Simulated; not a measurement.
Single-point calculation of Al

System: Al (2 atoms in the cell).
Method: DFT PBE, scalar-relativistic, plane waves, PAW, no spin polarisation.

The structure derives from a Materials Project entry. It belongs to a series of runs on one base structure; here: band edges of the strained film's bulk.

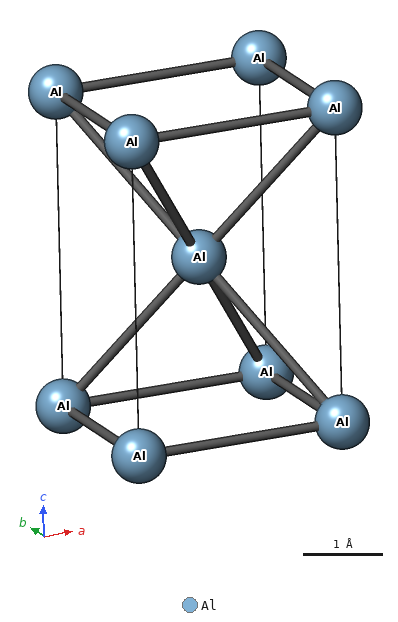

Figure 1. The structure as given in the input (ball-and-stick view of the reduced cell, seen slightly off an axis).

Input:
```yaml
crystal:
  lattice:
    - [3.8679377439, 4.5732e-06, -0.0045247147]
    - [6.4674e-06, 5.4700825828, 0.0110573]
    - [-1.9357292838, 1.3705631387, 1.5054097918]
  atoms:
    - { symbol: Al, position: [0.0, 0.5, 0.0] }
    - { symbol: Al, position: [0.0, 0.0, 0.0] }
basis:
  ecutwfc: 420
kpoints:
  mp_grid: { grid: [9, 7, 22] }
hamiltonian:
  xc: pbe
scf:
  occupations: { method: gaussian, width: 0.1 }
output:
  forces: true
  stress: true
  eigenvalues: true
```

Hardware: 4 threads of Arm Neoverse V1, 24 GiB of memory available, shared host.

Command:
```bash
dft run input.yaml --threads 4 --pin off --max-ram 8192MiB --backend cpu --events-out ev --progress --plain --runs-dir out
```

What the program printed:
```
Engine: dft, aarch64-unknown-linux-gnu
Pseudopotentials: kind: paw
Pseudopotential: Al, paw, valence charge 3, recommended cutoff 420 eV (normal), Al.paw
Functional definition: PBE
  parameter kappa = 0.804
  parameter beta = 0.06672455060314922
  exchange = pbe_x(kappa = kappa, mu = beta*pi^2/3)
  correlation = pbe_c(beta = beta)
Crystal: 2 atoms, lattice volume = 31.745 Å³
Basis set: ecut = 420 eV, 615 PW (Γ), exchange–correlation on 54×80×40 points (8 copies of the dense FFT grid, shifted against one another)
Bands: 7, of which v1, the nominal top of the filled ones, is band 3 counted from 1 (2 counted from 0)
Symmetry: 4 space group operations
Space group: P-1 (ITA 2), of the structure as read, at distance tolerance 3.2e-5 Å
k-points: 694 of 1386
Non-local potential: Al, projectors of the file, l = 0: 2, l = 1: 2, l = 2: 1
PAW form: soft (Blöchl's): semilocal exchange-correlation on the pseudo side does not see the compensation charge
PAW one-centre angular grid: Al, 110 points (default); XC on 64 Gauss nodes
Initial density: superposition of atomic densities (neutral atoms: chi_scale 0, normalization atom), corrected by the library's trained network
Initial wavefunctions: pseudopotential atomic-orbital guess
Functional: x = pbe(κ = 0.804, μ = 0.2195149727645171), c = pbe(β = 0.06672455060314922)
SCF iter   1: F=—  HF=-1074.963346 eV  |F-HF|=—  |Δ(HF+E_count)|=         —  Δρ=7.98e-4  dr2=1.68e-4  ethr=1.77e-3  ⟨swp⟩=5.1  Hψ=38574  notcnv=0
preconditioner: auto → none  [metal: Δε(μ)=0.009 eV  Ē_g=9.218 eV  σ=0.100 eV  W_gap=0.05  n_scr=2 (ndim 8)  ℏωp=16.1 eV  f_vac=0.000  D(μ)=0.60/eV (n_scr^D=2)  sad-step TF]
SCF iter   2: F=—  HF=-1074.963412 eV  |F-HF|=—  |Δ(HF+E_count)|=   6.59e-5  Δρ=4.84e-4  dr2=6.57e-5  ethr=2.79e-6  ⟨swp⟩=1.6  Hψ=11049  notcnv=0
SCF iter   3: F=—  HF=-1074.963419 eV  |F-HF|=—  |Δ(HF+E_count)|=   6.60e-6  Δρ=2.90e-5  dr2=1.57e-7  ethr=1.10e-6  ⟨swp⟩=1.9  Hψ=6274  notcnv=0
iter 4 did not close the SCF: its close was put off for the readings that it lacked (scf_convergence_deferred on its scf_iter line)
SCF iter   4: F=-1074.963419 eV  HF=-1074.963419 eV  |F-HF|=7.31e-9  |Δ(HF+E_count)|=   1.74e-7  Δρ=5.79e-6  dr2=5.88e-9  ethr=2.61e-9  ⟨swp⟩=1.6  Hψ=5505  notcnv=0
iter 5 did not close the SCF: its close was put off for the readings that it lacked (scf_convergence_deferred on its scf_iter line)
SCF iter   5: F=-1074.963419 eV  HF=-1074.963419 eV  |F-HF|=3.64e-12  |Δ(HF+E_count)|=   7.63e-9  Δρ=3.34e-7  dr2=2.66e-11  ethr=9.80e-11  ⟨swp⟩=2.0  Hψ=6741  notcnv=0
SCF iter   6: F=-1074.963419 eV  HF=-1074.963419 eV  |F-HF|=6.82e-13  |Δ(HF+E_count)|=  1.82e-12  Δρ=3.47e-8  dr2=3.73e-13  ethr=1.00e-12  ⟨swp⟩=1.4  Hψ=13451  notcnv=0
SCF 1 converged in 6 iterations: F = -1074.963419 eV  dr2 = 3.73e-13
  greatest PAW one-centre occupation: 0.449 electrons in one spin orbital (limit 2), on the Al atom at site 1 (counted from 0), in its partial waves of l = 0
SCF converged after 6 iterations
Free energy (F): -1074.963419 eV
Harris-Foulkes:  -1074.963419 eV  (|F-HF|=6.82e-13)
Internal energy: -1074.960421 eV  (E = F + TS)
E sigma→0 (E₀):  -1074.961920 eV
Entropy (-TS):   -0.002998 eV (-1.499 meV/atom)
Fermi energy:    8.341754 eV
--- Per-component energies (eV) ---
  E_band       = 22.884994
  E_kinetic    = 46.807497
  E_local      = 20.762298  (includes V_loc(G=0)·N_el)
  E_nonlocal   = 20.890285
  E_hartree    = 0.254732
  E_xc         = -80.004122
  E_vxc        = -58.614179  (∫ρ·V_xc dr)
  E_paw        = -934.848452  (= ΣΔE_a)
  E_vpaw       = -7.470367  (= ΣTr[D̂ρ^β])
  E_aug_tail   = -0.000004  (compensation charges beyond the density's cutoff)
  E_ewald      = -148.822654
  E_smearing   = -0.002998  (= −TS)
  E_closure    = 0.000000  (closes the sum)
  Σ components = -1074.963419   (vs F -1074.963419, Δ=0.00e0)
--- Forces (eV/Å), atoms counted from 1 ---
  atom   1  Al    -0.00000000     0.00000000     0.00000000
  atom   2  Al    -0.00000000     0.00000000    -0.00000000
  max |Σ_I F_I| component: 3.94e-31 eV/Å
--- Stress (GPa, compression-positive) ---
        5.759368      -0.118078      -0.045669
       -0.118078       6.411350       0.009630
       -0.045669       0.009630       0.004087
  P = ⅓ Tr σ = 4.0583 GPa (40.583 kbar)
--- Band table (eV; the first three rows and the last of 694) ---
  k-point 0: bands = ["-3.0477", "5.1550", "6.5058", "13.7936", "14.2974", "14.6188", "18.0613"]
  k-point 1: bands = ["-2.9121", "4.3738", "7.5341", "12.7876", "14.2530", "15.5528", "17.9997"]
  k-point 2: bands = ["-2.5060", "3.3943", "9.2524", "11.8118", "13.5671", "15.7830", "17.2672"]
  k-point 693: bands = ["1.8980", "2.5034", "5.2986", "6.2784", "16.3348", "18.1201", "18.4227"]
```

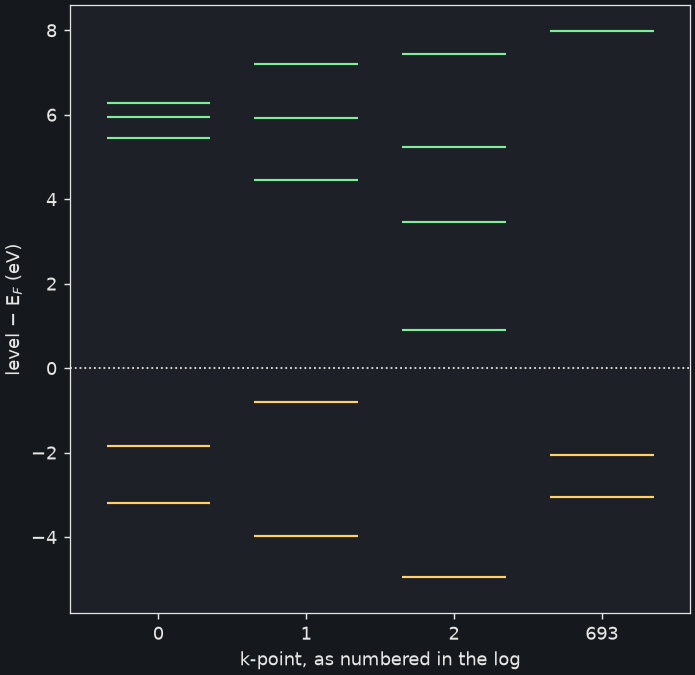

Figure 2. Kohn–Sham levels near the Fermi level (dotted) at the few k-points that the log prints; levels within 0.02 eV of each other stand side by side. The system is metallic on the full mesh.

Summary:

```csv
quantity,value
outcome,converged
space group (tolerance 0.01 Å),C2/m (12)
electrons treated,6
free energy,−1074.9634 eV
Fermi energy,8.342 eV
gap on the k-point mesh,none (metallic)
pressure,4.06 GPa
largest force (length of the vector),under 0.001 eV/Å
wall time,2.8 s (CPU time 10 s)
peak memory,0.46 GiB
```
